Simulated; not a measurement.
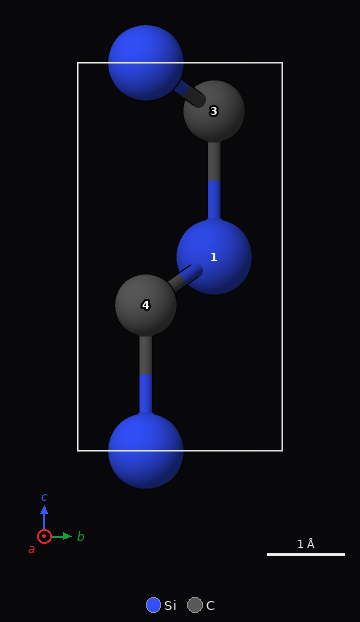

Figure 1. The structure as given in the input (ball-and-stick view of the cell of the calculation, along the a axis; atoms are numbered from 1 in the order of the input).

## Single-point calculation, with input and output: SiC

System: SiC (4 atoms in the cell).
Method: DFT, PBE, plane waves, PAW, no spin polarisation.

The structure derives from a Materials Project entry. Figures and captions count atoms from 1; the log counts them from 0 in places.

Input:
```yaml
crystal:
  lattice:
    - [3.073225473, 0.0, 0.0]
    - [-1.5366127365, 2.6614913311, 0.0]
    - [0.0, 0.0, 5.043743957]
  atoms:
    - { symbol: Si, position: [0.3333333333, 0.6666666667, 0.4995860237] }
    - { symbol: Si, position: [0.6666666667, 0.3333333333, 0.9995860237] }
    - { symbol: C, position: [0.3333333333, 0.6666666667, 0.8754139763] }
    - { symbol: C, position: [0.6666666667, 0.3333333333, 0.3754139763] }
  symmetry: { detect: false }
basis:
  ecutwfc: 420
kpoints:
  mp_grid: { grid: [12, 12, 6] }
hamiltonian:
  xc: pbe
scf:
  occupations: { method: gaussian, width: 0.02 }
output:
  forces: true
  eigenvalues: true
  stress: true
```

Machine: 1 thread of Intel Xeon (Granite Rapids), 12 GiB of memory available, shared host.

Run as:
```bash
dft run input.yaml --threads 1 --pin off --max-ram 2560MiB --backend cpu --events-out ev --progress --plain --runs-dir out
```

Log:
```
Engine: dft, x86_64-unknown-linux-gnu
Pseudopotentials: kind: paw
Pseudopotential: Si, paw, valence charge 4, recommended cutoff 420 eV (normal), Si.paw
Pseudopotential: C, paw, valence charge 4, recommended cutoff 420 eV (normal), C.paw
Functional definition: PBE
  parameter kappa = 0.804
  parameter beta = 0.06672455060314922
  exchange = pbe_x(kappa = kappa, mu = beta*pi^2/3)
  correlation = pbe_c(beta = beta)
Crystal: 4 atoms, lattice volume = 41.255 Å³
Basis set: ecut = 420 eV, 785 PW (Γ), exchange–correlation on 48×48×72 points (8 copies of the dense FFT grid, shifted against one another)
Bands: 12, of which v1, the nominal top of the filled ones, is band 8 counted from 1 (7 counted from 0)
Symmetry: 1 space group operations
k-points: 436 of 864 (time reversal used)
Non-local potential: Si, projectors of the file, l = 0: 2, l = 1: 2, l = 2: 2
Non-local potential: C, projectors of the file, l = 0: 2, l = 1: 2, l = 2: 1
PAW form: soft (Blöchl's): semilocal exchange-correlation on the pseudo side does not see the compensation charge
PAW one-centre angular grid: Si, 110 points (default); XC on 64 Gauss nodes
PAW one-centre angular grid: C, 110 points (default); XC on 64 Gauss nodes
Initial density: superposition of atomic densities (neutral atoms: chi_scale 0, normalization atom), corrected by the library's trained network
Initial wavefunctions: pseudopotential atomic-orbital guess
Functional: x = pbe(κ = 0.804, μ = 0.2195149727645171), c = pbe(β = 0.06672455060314922)
SCF iter   1: F=—  HF=-1774.299775 eV  |F-HF|=—  |Δ(HF+E_count)|=         —  Δρ=2.55e-3  dr2=2.83e-3  ethr=1.77e-3  ⟨swp⟩=5.9  Hψ=36451  notcnv=0
preconditioner: auto → none  [insulator: Δε(μ)=2.249 eV  Ē_g=11.929 eV  σ=0.020 eV  W_gap=1.00  n_scr=2 (ndim 8)  ℏωp=23.1 eV  f_vac=0.000  D(μ)=0.00/eV (n_scr^D=0)  ε∞_Penn≈4.8]
SCF iter   2: F=—  HF=-1774.299663 eV  |F-HF|=—  |Δ(HF+E_count)|=   1.12e-4  Δρ=9.12e-4  dr2=2.03e-4  ethr=1.77e-5  ⟨swp⟩=2.4  Hψ=13890  notcnv=0
SCF iter   3: F=—  HF=-1774.299690 eV  |F-HF|=—  |Δ(HF+E_count)|=   2.70e-5  Δρ=3.96e-4  dr2=2.57e-5  ethr=1.27e-6  ⟨swp⟩=2.0  Hψ=7914  notcnv=0
SCF iter   4: F=—  HF=-1774.299752 eV  |F-HF|=—  |Δ(HF+E_count)|=   6.16e-5  Δρ=6.97e-5  dr2=8.90e-7  ethr=1.61e-7  ⟨swp⟩=2.5  Hψ=8766  notcnv=0
iter 5 did not close the SCF: its close was put off for the readings that it lacked (scf_convergence_deferred on its scf_iter line)
SCF iter   5: F=-1774.299753 eV  HF=-1774.299753 eV  |F-HF|=1.25e-8  |Δ(HF+E_count)|=   1.56e-6  Δρ=5.53e-6  dr2=4.96e-9  ethr=5.56e-9  ⟨swp⟩=2.1  Hψ=8631  notcnv=0
SCF iter   6: F=-1774.299753 eV  HF=-1774.299753 eV  |F-HF|=1.46e-10  |Δ(HF+E_count)|=   1.38e-8  Δρ=8.84e-7  dr2=2.35e-10  ethr=3.10e-11  ⟨swp⟩=1.9  Hψ=16987  notcnv=0
SCF 1 converged in 6 iterations: F = -1774.299753 eV  dr2 = 2.35e-10
  greatest PAW one-centre occupation: 0.646 electrons in one spin orbital (limit 2), on the C atom at site 2 (counted from 0), in its partial waves of l = 0
SCF converged after 6 iterations
Free energy (F): -1774.299753 eV
Harris-Foulkes:  -1774.299753 eV  (|F-HF|=1.46e-10)
Internal energy: -1774.299753 eV  (E = F + TS)
E sigma→0 (E₀):  -1774.299753 eV
Fermi energy:    10.803168 eV
--- Per-component energies (eV) ---
  E_band       = 57.969614
  E_kinetic    = 271.930708
  E_local      = -210.217761  (includes V_loc(G=0)·N_el)
  E_nonlocal   = 103.735384
  E_hartree    = 64.978578
  E_xc         = -211.196564
  E_vxc        = -218.989615  (∫ρ·V_xc dr)
  E_paw        = -1224.193552  (= ΣΔE_a)
  E_vpaw       = -18.446202  (= ΣTr[D̂ρ^β])
  E_aug_tail   = 0.000026  (compensation charges beyond the density's cutoff)
  E_ewald      = -569.336571
  E_smearing   = -0.000000  (= −TS)
  E_closure    = -0.000000  (closes the sum)
  Σ components = -1774.299753   (vs F -1774.299753, Δ=0.00e0)
--- Forces (eV/Å), atoms counted from 1 ---
  atom   1  Si     0.00000002    -0.00000023     0.00283411
  atom   2  Si     0.00000001     0.00000023     0.00282603
  atom   3  C     -0.00000003    -0.00000042    -0.00283874
  atom   4  C     -0.00000003     0.00000039    -0.00282537
  max |Σ_I F_I| component: 3.98e-6 eV/Å
--- Stress (GPa, compression-positive) ---
        4.059229       0.000000       0.000000
        0.000000       4.059231       0.000000
        0.000000       0.000000       3.947033
  P = ⅓ Tr σ = 4.0218 GPa (40.218 kbar)
--- Band table (eV; the first three rows and the last of 436) ---
  k-point 0: bands = ["-5.9244", "-2.3478", "0.9533", "8.3487", "8.3487", "9.5559", "9.6660", "9.6660", "14.4873", "15.8875", "16.3510", "16.3510"]
  k-point 1: bands = ["-5.7883", "-2.8934", "1.7194", "8.4246", "8.4246", "8.8189", "9.5630", "9.5630", "14.6132", "16.3960", "16.3960", "16.4301"]
  k-point 2: bands = ["-5.3842", "-3.8544", "3.3275", "7.1579", "8.6395", "8.6395", "9.2942", "9.2942", "14.9852", "16.3319", "16.5980", "16.5980"]
  k-point 435: bands = ["-1.7246", "-1.7246", "1.3915", "1.3915", "7.2182", "7.2183", "7.3337", "7.3337", "12.9578", "12.9578", "14.9364", "14.9364"]
```

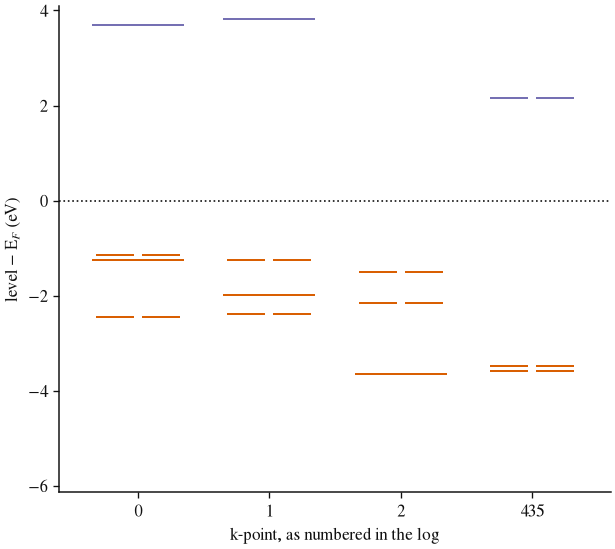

Figure 2. Kohn–Sham levels near the Fermi level (dotted) at the few k-points that the log prints; levels within 0.02 eV of each other stand side by side. Among these points the highest filled and lowest empty levels are 3.29 eV apart; the gap on the full mesh, 2.27 eV, has an edge at a point that isn't printed.

Key numbers:

- outcome: converged
- space group (tolerance 0.01 Å): P6₃mc (186)
- electrons treated: 16
- free energy: −1774.2998 eV
- Fermi energy: 10.803 eV
- gap on the k-point mesh: 2.27 eV
- pressure: 4.02 GPa
- largest force (length of the vector): 0.003 eV/Å
- wall time: 16 s
- peak memory: 0.6 GiB

Notes:

Settings chosen away from the usual ones: crystal.symmetry set to {"detect": false}.
